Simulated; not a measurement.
**SiF (doublet): one geometry, many settings**

Aim: run SiF (doublet) at one geometry under a spread of methods and options, and see what each costs and gives.

Method: the settings change from run to run; program: unnamed code, Gaussian basis.

13 further runs of the same task are left out: 5 for a known fault of the program, 2 that didn't finish, 6 set aside as unsound or not needed. Runs told in other sessions of the task aren't counted.

### Step 1. The system

The geometry is a PBE0/def2-TZVPD stationary point (not a proven minimum) of the parent state, kept for this charge and spin.

2 atoms, charge 0, spin multiplicity 2.

Atoms are counted from 1 here; the program's logs count them from 0.

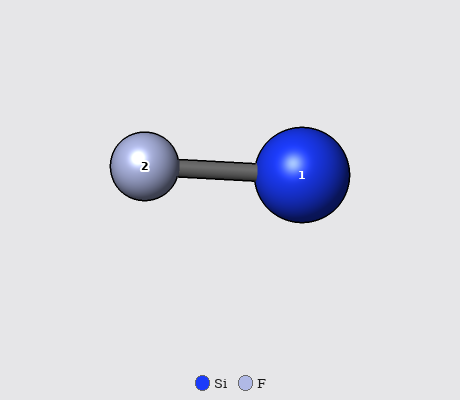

The geometry (silicon blue, fluorine light blue); atoms are numbered from 1 in the order of the file.

### Step 2. CCSD on UHF/cc-pVDZ

Input file in.yaml:

```yaml
crystal:
  periodic: [false, false, false]
  atoms:
    - {symbol: Si, position_ang: [0.000000, 0.000000, 0.000000]}
    - {symbol: F, position_ang: [0.000000, 0.000000, 1.691600]}
basis:
  gaussian: {orbitals: cc-pVDZ}
magnetization: {spin_polarized: true, initial_magnetization: 1}
correlation: {method: ccsd, electrons: outside_noble_gas}
scf: {lower_state_search: off}
```

Run with:

```
$ dft run in.yaml --threads 1 --pin off --events-out ev --progress --plain --max-ram 2393MiB
```

The program printed, shortened:

```text
Functional definition: HF
  name "HF"
  cite "Fock, Z. Phys. 61, 126 (1930) doi:10.1007/BF01340294"
  parent pbe
[...]
314 factors; integrals over basis functions are off by at most 9.1e-4 eV
[...]
mean field -10567.78139027 eV, -388.3588029928 hartree, gradient 2.3e-6 eV, S^2 0.769239; 0 other end points of the search recorded, 0 dependent functions left out
6 core orbitals not correlated: weight in the atoms' cores, before any rotation towards them, 1.000 or more for the frozen orbitals, at most 0.000 for the correlated occupied ones
reference -10567.78139027 eV, -388.3588029928 hartree; 6, 5 occupied and 20, 21 virtual orbitals, 314 factors
second order -6.76921806 eV of doubles, -0.00000000 eV of singles
cycle   1  -6.87944494 eV  change   -1.1e-1 eV  update   9.0e-2
[...]
cycle  10  -7.21516490 eV  change   -3.9e-6 eV  update   1.3e-5
Total energy: -10574.99655517 eV, -388.6239554124 hartree
Checks for a lower state left out: stability, starts, cluster_reference, orbital_swaps, neighbouring_geometries, increment
```

Wall time 0.42 s (1 thread of Arm Neoverse V1, shared host).

From the report: ⟨S²⟩ of the determinant 0.769 (pure doublet: 0.75); correlation -7.2152 eV; T1 0.021; largest double amplitude 0.10.

### Step 3. CCSDT on UHF/6-31G*

Input file in.yaml:

```yaml
crystal:
  periodic: [false, false, false]
  atoms:
    - {symbol: Si, position_ang: [0.000000, 0.000000, 0.000000]}
    - {symbol: F, position_ang: [0.000000, 0.000000, 1.691600]}
basis:
  gaussian: {orbitals: "6-31G*"}
magnetization: {spin_polarized: true, initial_magnetization: 1}
correlation: {method: ccsdt, electrons: outside_noble_gas}
scf: {lower_state_search: light}
```

Launched as before.

The program printed, shortened:

```text
Functional definition: HF
  name "HF"
  cite "Fock, Z. Phys. 61, 126 (1930) doi:10.1007/BF01340294"
  parent pbe
[...]
515 factors; integrals over basis functions are off by at most 2.2e-7 eV
[...]
mean field -10567.22279147 eV, -388.3382748657 hartree, gradient 3.4e-6 eV, S^2 0.763720; 4 other end points of the search recorded, 0 dependent functions left out
6 core orbitals not correlated: weight in the atoms' cores, before any rotation towards them, 1.000 or more for the frozen orbitals, at most 0.000 for the correlated occupied ones
reference -10567.22279147 eV, -388.3382748657 hartree; 6, 5 occupied and 22, 23 virtual orbitals, 515 factors
second order -6.30219694 eV of doubles, -0.00000000 eV of singles
cycle   1  -6.37576570 eV  change   -7.4e-2 eV  update   9.5e-2
[...]
cycle  16  -6.84248331 eV  change   -1.9e-7 eV  update   1.4e-6
Total energy: -10574.06527478 eV, -388.5897314894 hartree
```

It took 3.7 s on 1 thread of Arm Neoverse V1, shared host.

From the report: ⟨S²⟩ of the determinant 0.764 (pure doublet: 0.75); correlation -6.8425 eV; T1 0.020; largest double amplitude 0.10.

### Step 4. CASSCF(3,3)/def2-SVPD

Input file in.yaml:

```yaml
crystal:
  periodic: [false, false, false]
  atoms:
    - {symbol: Si, position_ang: [0.000000, 0.000000, 0.000000]}
    - {symbol: F, position_ang: [0.000000, 0.000000, 1.691600]}
basis:
  gaussian: {orbitals: def2-SVPD, fitting: {mean_field: def2-universal-jkfit}}
magnetization: {spin_polarized: false, initial_magnetization: 1}
hamiltonian: {pseudopotentials: {relativity: none}}
correlation: {active_space: {window: {electrons: 3, orbitals: 3}, states: [{multiplicity: 2, weights: [1, 0.5, 1]}]}}
output: {forces: true}
```

Same command.

The program printed, shortened:

```text
Functional definition: HF
  name "HF"
  cite "Fock, Z. Phys. 61, 126 (1930) doi:10.1007/BF01340294"
  parent pbe
[...]
205 factors; integrals over basis functions are off by at most 2.7e-1 eV
[...]
mean field -10563.11289945 eV, -388.1872391198 hartree, gradient 2.0e-6 eV, S^2 0.750000; 2 other end points of the search recorded, 0 dependent functions left out
reference -10563.11289945 eV, -388.1872391198 hartree; 12, 11 occupied and 35, 36 virtual orbitals, 205 factors
state -10563.42475906 eV, -388.1986997489 hartree
state -10563.39475372 eV, -388.1975970729 hartree
state -10557.47723997 eV, -387.9801324539 hartree
[...]
Total energy: -10561.03975036 eV, -388.1110522957 hartree
Atom 0 at     0.000000     0.000000     0.000000 Å, force    -0.000000     0.000000     1.522504 eV/Å
Atom 1 at     0.000000     0.000000     1.691600 Å, force     0.000000    -0.000000    -1.522504 eV/Å
Dipole moment:     0.000000    -0.000000    -0.350310 e Å
```

Run time: 0.48 s. Hardware: 1 thread of Arm Neoverse V1, shared host.

From the report: 9 determinants; active occupations (of the averaged states) 1.57, 0.81, 0.62.

### Step 5. BCCD on ROHF/6-31G

Input file in.yaml:

```yaml
crystal:
  periodic: [false, false, false]
  atoms:
    - {symbol: Si, position_ang: [0.000000, 0.000000, 0.000000]}
    - {symbol: F, position_ang: [0.000000, 0.000000, 1.691600]}
basis:
  gaussian: {orbitals: 6-31G}
magnetization: {spin_polarized: false, initial_magnetization: 1}
correlation: {method: bccd, electrons: outside_noble_gas}
```

The command is unchanged.

The program printed, shortened:

```text
Functional definition: HF
  name "HF"
  cite "Fock, Z. Phys. 61, 126 (1930) doi:10.1007/BF01340294"
  parent pbe
[...]
215 factors; integrals over basis functions are off by at most 1.8e-4 eV
[...]
mean field -10566.05429480 eV, -388.2953334050 hartree, gradient 1.8e-6 eV, S^2 0.750000; 2 other end points of the search recorded, 0 dependent functions left out
6 core orbitals not correlated: weight in the atoms' cores, before any rotation towards them, 1.000 or more for the frozen orbitals, at most 0.000 for the correlated occupied ones
reference -10566.05429480 eV, -388.2953334050 hartree; 6, 5 occupied and 10, 11 virtual orbitals, 215 factors
second order -4.25654909 eV of doubles, -0.01129755 eV of singles
cycle   1  -4.18878477 eV  change    7.9e-2 eV  update   8.7e-2
[...]
cycle  10  -4.42822860 eV  change   -1.7e-6 eV  update   6.4e-6
Total energy: -10570.48252340 eV, -388.4580678044 hartree
```

It took 0.48 s on 1 thread of Arm Neoverse V1, shared host.

From the report: correlation -4.4282 eV; largest double amplitude 0.09.

### Step 6. CCSDT/cc-pVDZ

Input file in.yaml:

```yaml
crystal:
  periodic: [false, false, false]
  atoms:
    - {symbol: Si, position_ang: [0.000000, 0.000000, 0.000000]}
    - {symbol: F, position_ang: [0.000000, 0.000000, 1.691600]}
basis:
  gaussian: {orbitals: cc-pVDZ}
magnetization: {spin_polarized: false, initial_magnetization: 1}
hamiltonian: {xc: {name: r2SCAN}}
correlation: {method: ccsdt, electrons: outside_noble_gas}
```

Launched as before.

The program printed, shortened:

```text
Functional definition: r2SCAN
  name "r2SCAN"
  cite "Furness, Kaplan, Ning, Perdew & Sun, J. Phys. Chem. Lett. 11, 8208 (2020) doi:10.1021/acs.jpclett.0c02405"
  cite "Furness, Kaplan, Ning, Perdew & Sun, J. Phys. Chem. Lett. 11, 9248 (2020) doi:10.1021/acs.jpclett.0c03077"
  parent r2scan
[...]
549 factors; integrals over basis functions are off by at most 1.2e-7 eV
[...]
mean field -10591.51028461 eV, -389.2308237759 hartree, gradient 1.4e-6 eV, S^2 0.750000; 4 other end points of the search recorded, 0 dependent functions left out
[...]
6 core orbitals not correlated: weight in the atoms' cores, before any rotation towards them, 1.000 or more for the frozen orbitals, at most 0.000 for the correlated occupied ones
reference -10567.28528591 eV, -388.3405714939 hartree; 6, 5 occupied and 20, 21 virtual orbitals, 549 factors
second order -7.26981422 eV of doubles, -0.33552989 eV of singles
cycle   1  -7.22339143 eV  change    3.7e-1 eV  update   1.2e-1
[...]
cycle  17  -7.82764665 eV  change   -8.9e-7 eV  update   4.8e-7
Total energy: -10575.11293256 eV, -388.6282322024 hartree
```

It took 6 s on 1 thread of Arm Neoverse V1, shared host.

From the report: correlation -7.8276 eV; T1 0.017; largest double amplitude 0.11. The orbitals are Kohn-Sham ones, so correlation energy and T1 don't compare with those on Hartree-Fock orbitals.

### Step 7. The runs in one table

```tsv
level	correlated	functions	energy (eV)	time
CCSD on UHF/cc-pVDZ	outside noble gas	32	-10574.9966	0.42 s
CCSDT on UHF/6-31G*	outside noble gas	34	-10574.0653	3.7 s
CASSCF(3,3)/def2-SVPD (mean of several states)		47	-10561.0398	0.48 s
BCCD on ROHF/6-31G	outside noble gas	22	-10570.4825	0.48 s
CCSDT/cc-pVDZ (on r2SCAN orbitals)	outside noble gas	32	-10575.1129	6 s
```

### Step 8. Outcome

| quantity | value |
| --- | --- |
| runs | 5 |
| quickest | CCSD on UHF/cc-pVDZ, 0.42 s |
| slowest | CCSDT/cc-pVDZ (on r2SCAN orbitals), 6 s |

In words: Total energies in different bases, with other cores or another treatment of relativity can't be set against each other. CCSDT/cc-pVDZ (on r2SCAN orbitals) took 14 times as long as CCSD on UHF/cc-pVDZ; the jobs differ in more than the method.
